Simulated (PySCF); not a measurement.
# ClNO (nitrosyl chloride): M06-2X/STO-6G

What is the energy change on altering one bond length of ClNO (nitrosyl chloride) at M06-2X/STO-6G? Input form: a Python script.

Program for the calculation: PySCF 2.14.0.

**The experiment to reproduce.**

NIST CCCBDB quotes, for the gas: dipole moment 1.9 D.

The session ends by setting its results against them.

## 1. The structure to begin with

The species is ClNO (3 atoms), typed as a singlet with charge 0. SMILES: `O=NCl`. The shape is that of a PBE0-D4/def2-TZVP optimisation.

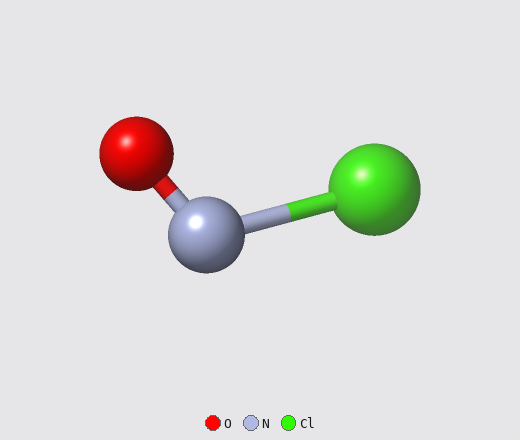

Viewed from a chosen angle; oxygen red, nitrogen light blue, chlorine green.

## 2. The energy at M06-2X/STO-6G

The input, input.py:

```python
from pyscf import gto, dft

mol = gto.M(
    atom='''
O    1.000080  -0.338330   0.513880
N    0.052050  -0.599550  -0.035840
Cl  -1.052130   0.937900  -0.478040
''',
    spin=0,
    basis='sto-6g',
    max_memory=1860,
    verbose=3,
)

calc0 = dft.RKS(mol)
calc0.xc = 'm06-2x'
calc0.conv_tol = 1e-10
calc0.grids.level = 5
calc0.kernel()
if not calc0.converged:
    calc0 = calc0.newton().run(calc0.mo_coeff, calc0.mo_occ)

e_tot = calc0.e_tot
print('E(%s) = %.9f' % ('M06-2X', e_tot))
```

Started as:

```
OMP_NUM_THREADS=1 python input.py
```

Standard output:

```text
converged SCF energy = -587.90312384722
E(M06-2X) = -587.903123847
```

Run time: 4.2 s. Hardware: 1 thread of Arm Neoverse V1, shared host; peak memory 0.19 GiB.

## 3. The distorted shape, same level

The input, input.py:

```python
from pyscf import gto, dft

mol = gto.M(
    atom='''
O      3.559146    -2.963625     1.639598
N      1.767629    -3.457260     0.600778
Cl    -1.988238     1.772374    -0.903365
''',
    spin=0,
    max_memory=1860,
    basis='sto-6g',
    unit='bohr',
    verbose=4,
)

calc0 = dft.RKS(mol)
calc0.xc = 'm06-2x'
calc0.grids.level = 5
calc0.conv_tol = 1e-10
calc0.kernel()
if not calc0.converged:
    calc0 = calc0.newton().run(calc0.mo_coeff, calc0.mo_occ)

energy = calc0.e_tot
print('Final energy', energy)
```

Started as:

```
OMP_NUM_THREADS=1 python input.py
```

Standard output:

```text
PySCF version 2.14.0

[INPUT] num. atoms = 3
[INPUT] num. electrons = 32
[INPUT] charge = 0
[INPUT] spin (= nelec alpha-beta = 2S) = 0
[INPUT] symmetry False subgroup None
[INPUT] Mole.unit = bohr
[INPUT] Symbol           X                Y                Z      unit          X                Y                Z       unit  Magmom
[INPUT]  1 O      1.883418953537  -1.568282811713   0.867637896670 AA    3.559146000000  -2.963625000000   1.639598000000 Bohr   0.0
[INPUT]  2 N      0.935388984161  -1.829503204225   0.317918026422 AA    1.767629000000  -3.457260000000   0.600778000000 Bohr   0.0
[INPUT]  3 Cl    -1.052130239485   0.937899930027  -0.478040171143 AA   -1.988238000000   1.772374000000  -0.903365000000 Bohr   0.0

nuclear repulsion = 61.9079724677874
number of shells = 11
number of NR pGTOs = 114
number of NR cGTOs = 19
basis = sto-6g
ecp = {}

[... 73 lines left out ...]
SCF not converged.
SCF energy = -587.779727587232
[... 17 lines left out ...]
XC functionals = m06-2x
    Y. Zhao and D. G. Truhlar.,  Theor. Chem. Acc. 120, 215 (2008)
    Y. Zhao and D. G. Truhlar.,  Theor. Chem. Acc. 120, 215 (2008)
radial grids:
    Treutler-Ahlrichs [JCP 102, 346 (1995); DOI:10.1063/1.469408] (M4) radial grids

becke partition: Becke, JCP 88, 2547 (1988); DOI:10.1063/1.454033
pruning grids: <function nwchem_prune>
grids dens level: 5
symmetrized grids: False
atomic radii adjust function: <function treutler_atomic_radii_adjust>
small_rho_cutoff = 0
******** <class 'pyscf.dft.rks.RKS'> Newton solver flags ********
SCF tol = 1e-10
conv_tol_grad = None
max. SCF cycles = 50
direct_scf = True
direct_scf_tol = 1e-13
max_cycle_inner = 12
max_stepsize = 0.05
ah_start_tol = 1e+09
ah_level_shift = 0
ah_conv_tol = 1e-12
ah_lindep = 1e-14
ah_start_cycle = 1
ah_max_cycle = 40
ah_grad_trust_region = 2.5
kf_interval = 4
kf_trust_region = 5
canonicalization = True
Set conv_tol_grad to 1e-05
  HOMO = -0.200060275035098  LUMO = -0.106179661819971  gap/eV = 2.55462
Initial guess E= -587.779727587232  |g|= 0.00282595
macro= 0  E= -587.779740553251  delta_E= -1.2966e-05  |g|= 0.000105998  3 KF 12 JK
macro= 1  E= -587.779740555627  delta_E= -2.3764e-09  |g|= 2.42082e-05  1 KF 7 JK
macro= 2  E= -587.779740555627  delta_E= 4.54747e-13  |g|= 9.25813e-07  1 KF 2 JK
Canonicalize SCF orbitals
macro X = 3  E=-587.779740555627  |g|= 9.25813e-07  total 6 KF 25 JK
converged SCF energy = -587.779740555627
Final energy -587.7797405556267
```

Wall time 18 s (1 thread of Arm Neoverse V1, shared host); peak memory 0.24 GiB.

## 4. Summary of results

At M06-2X/STO-6G:

```
                                                          quantity          value
                                         first shape: total energy  -587.90312 Eh
                                        first shape: dipole moment         2.32 D
                                          first shape: HOMO energy       -7.72 eV
                                          first shape: LUMO energy       -0.18 eV
                                        first shape: HOMO–LUMO gap        7.53 eV
                                     distorted shape: total energy  -587.77974 Eh
                                    distorted shape: dipole moment         6.45 D
                                      distorted shape: HOMO energy       -5.43 eV
                                      distorted shape: LUMO energy       -2.91 eV
                                    distorted shape: HOMO–LUMO gap        2.53 eV
energy change with the N2–Cl3 bond stretched from 1.944 to 3.499 Å       3.357 eV
```

In words: One bond (distorted shape) is far stretched, which a spin-restricted single reference describes badly; a broken-symmetry solution may lie lower. With the N2–Cl3 bond stretched from 1.944 to 3.499 Å the energy rises by 3.36 eV (77 kcal/mol). The first shape isn't relaxed at this level, so the change isn't measured from a minimum. A restricted reference can't describe the breaking bond well at this length. The measured dipole moment is 1.90 D (NIST CCCBDB); the computed value is 0.42 D (22 %) too high.
